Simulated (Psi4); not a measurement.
**HSE06/def2-TZVPP run of SO2 (sulfur dioxide)**

Aim: the vertical ionisation energy of SO2 (sulfur dioxide) at HSE06/def2-TZVPP, from 2 runs. 

The results are computed with Psi4 1.11.

9 further runs of the same task are left out: 8 that didn't finish, 1 set aside as unsound or not needed.

**The experiment to reproduce.**

From NIST CCCBDB, for the gas: vertical ionisation energy 12.5 eV; dipole moment 1.63 D.

How close the calculation comes is told below.

**1. The structure to begin with**

SO2 has 3 atoms, charge 0, and is taken as a singlet. As SMILES, `O=S=O`. The coordinates come from a PBE0-D4/def2-TZVP relaxation.

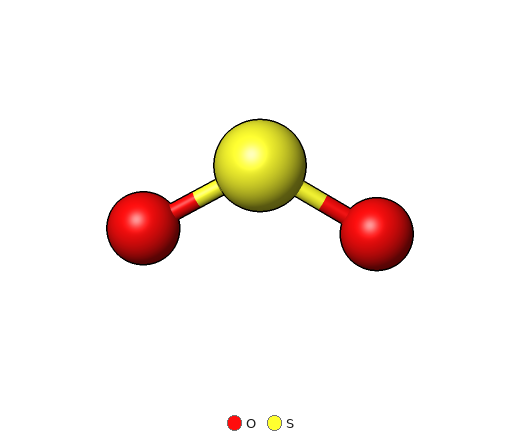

Viewed from a chosen angle; oxygen red, sulfur yellow.

**2. Energy and forces at HSE06/def2-TZVPP**

The input, o2s.py:

```python
import psi4

psi4.set_memory(2200000000)
psi4.set_num_threads(1)
psi4.core.set_output_file('run.log', False)

m = psi4.geometry("""
0 1
O     -1.84138693     1.22057410    -0.86834805
S      0.50931899     0.67535032     0.35298194
O      1.33206795    -1.89592443     0.51536611
units bohr
symmetry c1
no_reorient
no_com
""")

psi4.set_options({
    'puream': True,
    'e_convergence': 1e-09,
    'd_convergence': 1e-08,
    'scf_type': 'pk',
    'dft_radial_points': 99,
    'dft_spherical_points': 590,
})

energy_value, wavefunction = psi4.gradient('hse06/def2-TZVPP', molecule=m, return_wfn=True)
psi4.oeprop(wavefunction, 'QUADRUPOLE', 'MULLIKEN_CHARGES', 'LOWDIN_CHARGES')
print('gradient / Eh bohr^-1')
print(energy_value.np.round(6))
print(f'energy = {wavefunction.energy():.10f} Eh')
```

On the command line:

```bash
$ python o2s.py
```

run.log:

```text
[...]
  Running in c1 symmetry.
[...]
  Nuclear repulsion =  108.393821819493866
[...]
  Multiplicity = 1
[...]
  Nalpha       = 16
  Nbeta        = 16
[...]
    Number of basis functions: 104
[...]
   @RKS iter   1:  -548.21018185256196    1.89733e-01   7.95346e-03 DIIS/ADIIS
[...]
   @RKS iter  11:  -548.44230886253183   -7.95808e-13   3.76838e-10 DIIS
[...]
    Orbital Energies [Eh]
    ---------------------
    Doubly Occupied:
       1A    -89.189146     2A    -19.250492     3A    -19.250467
       4A     -8.141868     5A     -6.077606     6A     -6.075321
       7A     -6.071325     8A     -1.164721     9A     -1.069936
      10A     -0.641376    11A     -0.499813    12A     -0.498688
      13A     -0.498079    14A     -0.380581    15A     -0.365688
      16A     -0.335047
[...]
  @RKS Final Energy:  -548.44230886253183
   => Energetics <=
    Nuclear Repulsion Energy =            108.3938218194938656
    One-Electron Energy =                -971.2233152607475404
    Two-Electron Energy =                 347.1483259348498791
    DFT Exchange-Correlation Energy =     -32.7611413561279363
    Empirical Dispersion Energy =           0.0000000000000000
    VV10 Nonlocal Energy =                  0.0000000000000000
    Total Energy =                       -548.4423088625318314
[...]
  -Total Gradient:
     Atom            X                  Y                   Z
    ------   -----------------  -----------------  -----------------
       1        0.000429417159    -0.000186946985     0.000213380515
       2       -0.000194053160    -0.000256600137    -0.000134408543
       3       -0.000225826502     0.000456193788    -0.000072362028
[...]
 Multipole Moments:
 ------------------------------------------------------------------------------------
     Multipole            Electronic (a.u.)      Nuclear  (a.u.)        Total (a.u.)
 ------------------------------------------------------------------------------------
 L = 1.  Multiply by 2.5417464519 to convert [e a0] to [Debye]
 Dipole X            :         -3.7036276            4.0745520            0.3709244
 Dipole Y            :         -4.9109607            5.4028025            0.4918418
 Dipole Z            :         -2.5667874            2.8238555            0.2570681
 Magnitude           :                                                    0.6675157
 L = 2.  Multiply by 1.3450342976 to convert [e a0^2] to [Debye ang]
 Quadrupole XX       :        -63.2267511           45.4713801          -17.7553709
 Quadrupole XY       :         34.3090380          -32.6808950            1.6281430
[...]
  Mulliken Charges: (a.u.)
   Center  Symbol    Alpha    Beta     Spin     Total
       1     O     4.16184  4.16184  0.00000 -0.32368
       2     S     7.67632  7.67632  0.00000  0.64737
       3     O     4.16184  4.16184  0.00000 -0.32368
   Total alpha = 16.00000, Total beta = 16.00000, Total charge =  0.00000
  Lowdin Charges: (a.u.)
   Center  Symbol    Alpha    Beta     Spin     Total
       1     O     4.12958  4.12958  0.00000 -0.25916
       2     S     7.74084  7.74084  0.00000  0.51833
       3     O     4.12958  4.12958  0.00000 -0.25916
[...]
```

The script printed:

```text
gradient / Eh bohr^-1
[[ 4.29e-04 -1.87e-04  2.13e-04]
 [-1.94e-04 -2.57e-04 -1.34e-04]
 [-2.26e-04  4.56e-04 -7.20e-05]]
energy = -548.4423088625 Eh
```

It took 70 s on 1 thread of Intel Xeon at 2.50GHz (Skylake/Cascade Lake), shared host; peak memory 0.96 GiB.

**3. The doublet cation: a single-point energy at UHSE06/def2-TZVPP**

The input, input.json:

```json
{
  "schema_name": "qcschema_input",
  "schema_version": 1,
  "molecule": {
    "schema_name": "qcschema_molecule",
    "schema_version": 2,
    "symbols": ["O", "S", "O"],
    "geometry": [-1.84138693, 1.2205741, -0.86834805, 0.50931899, 0.67535032, 0.35298194, 1.33206795, -1.89592443, 0.51536611],
    "molecular_charge": 1,
    "molecular_multiplicity": 2,
    "fix_symmetry": "c1",
    "fix_com": true,
    "fix_orientation": true
  },
  "driver": "energy",
  "model": {
    "method": "hse06",
    "basis": "def2-TZVPP"
  },
  "keywords": {
    "reference": "uks",
    "puream": true,
    "e_convergence": 1e-09,
    "d_convergence": 1e-08,
    "scf_type": "pk",
    "dft_radial_points": 99,
    "dft_spherical_points": 590,
    "maxiter": 100,
    "scf_properties": ["WIBERG_LOWDIN_INDICES", "MULLIKEN_CHARGES", "LOWDIN_CHARGES"]
  }
}
```

On the command line:

```bash
$ psi4 --qcschema input.json -n 1 --memory 2200MB
```

stdout (excerpt; [...] marks lines left out):

```text
[...]
  Running in c1 symmetry.
[...]
  Nuclear repulsion =  108.393821819493866
[...]
  Multiplicity = 2
[...]
  Nalpha       = 16
  Nbeta        = 15
[...]
    Number of basis functions: 104
[...]
   @UKS iter   1:  -547.76525227388777    6.34662e-01   7.14273e-03 ADIIS/DIIS
[...]
   @UKS iter  14:  -547.98807565615004   -1.13687e-12   3.09379e-09 DIIS
[...]
   @S^2 Observed:                7.613907989E-01
[...]
  @UKS Final Energy:  -547.98807565615004
   => Energetics <=
    Nuclear Repulsion Energy =            108.3938218194938656
    One-Electron Energy =                -960.2691232128947831
    Two-Electron Energy =                 336.3294255413654241
    DFT Exchange-Correlation Energy =     -32.4421998041146082
    Empirical Dispersion Energy =           0.0000000000000000
    VV10 Nonlocal Energy =                  0.0000000000000000
    Total Energy =                       -547.9880756561501585
[...]
 Multipole Moments:
 ------------------------------------------------------------------------------------
     Multipole            Electronic (a.u.)      Nuclear  (a.u.)        Total (a.u.)
 ------------------------------------------------------------------------------------
 L = 1.  Multiply by 2.5417464519 to convert [e a0] to [Debye]
 Dipole X            :         -3.5639106            4.0745520            0.5106414
 Dipole Y            :         -4.7256998            5.4028025            0.6771027
 Dipole Z            :         -2.4699572            2.8238555            0.3538983
 Magnitude           :                                                    0.9189487
[...]
  Mulliken Charges: (a.u.)
   Center  Symbol    Alpha    Beta     Spin     Total
       1     O     4.20075  3.82325  0.37751 -0.02400
       2     S     7.59849  7.35351  0.24499  1.04800
       3     O     4.20075  3.82325  0.37751 -0.02400
   Total alpha = 16.00000, Total beta = 15.00000, Total charge =  1.00000
  Lowdin Charges: (a.u.)
   Center  Symbol    Alpha    Beta     Spin     Total
       1     O     4.15627  3.81581  0.34046  0.02792
       2     S     7.68746  7.36838  0.31908  0.94416
       3     O     4.15627  3.81581  0.34046  0.02792
[...]
```

The result, in JSON:

```text
{
 "driver": "energy",
 "model": {
  "method": "hse06",
  "basis": "def2-TZVPP"
 },
 "success": true,
 "return_result": -547.98807565615,
 "properties": {
  "calcinfo_nbasis": 104,
  "calcinfo_nmo": 104,
  "calcinfo_nalpha": 16,
  "calcinfo_nbeta": 15,
  "calcinfo_natom": 3,
  "nuclear_repulsion_energy": 108.39382181949387,
  "return_energy": -547.98807565615,
  "scf_one_electron_energy": -960.2691232128948,
  "scf_two_electron_energy": 336.3294255413654,
  "scf_xc_energy": -32.44219980411461,
  "scf_dipole_moment": [0.5106413604530013, 0.6771026802112061, 0.3538982816194518],
  "scf_total_energy": -547.98807565615,
  "scf_iterations": 14
 }
}
```

Wall time 62 s (1 thread of Intel Xeon at 2.50GHz (Skylake/Cascade Lake), shared host); peak memory 0.96 GiB.

**4. What came out**

At HSE06/def2-TZVPP:

| quantity | value |
| --- | --- |
| singlet SO2: total energy | -548.44231 Eh |
| singlet SO2: dipole moment | 1.70 D |
| singlet SO2: HOMO energy | -9.12 eV |
| singlet SO2: LUMO energy | -3.75 eV |
| singlet SO2: HOMO–LUMO gap | 5.37 eV |
| singlet SO2: largest force on an atom | 0.026 eV/Å |
| doublet cation: total energy | -547.98808 Eh |
| doublet cation: HOMO energy (highest over α and β) | -18.27 eV |
| doublet cation: LUMO energy (lowest over α and β) | -15.61 eV |
| doublet cation: ⟨S²⟩ | 0.761 |
| vertical ionisation energy (to the doublet cation) | 12.360 eV |

In words: The vertical ionisation energy comes to 12.36 eV (1193 kJ/mol). −ε(HOMO) before ionisation, 9.12 eV, is 3.24 eV below this ionisation energy. The measured vertical value is 12.50 eV (NIST CCCBDB): this level is 0.14 eV (1.1 %) too low. Mulliken charges (singlet SO2) run from -0.32 on O1 to +0.65 on S2. At HSE06/def2-TZVPP: The measured dipole moment is 1.63 D (NIST CCCBDB); the computed value is 0.07 D (4 %) too high. Mulliken charges (doublet cation) run from -0.02 on O1 to +1.05 on S2.
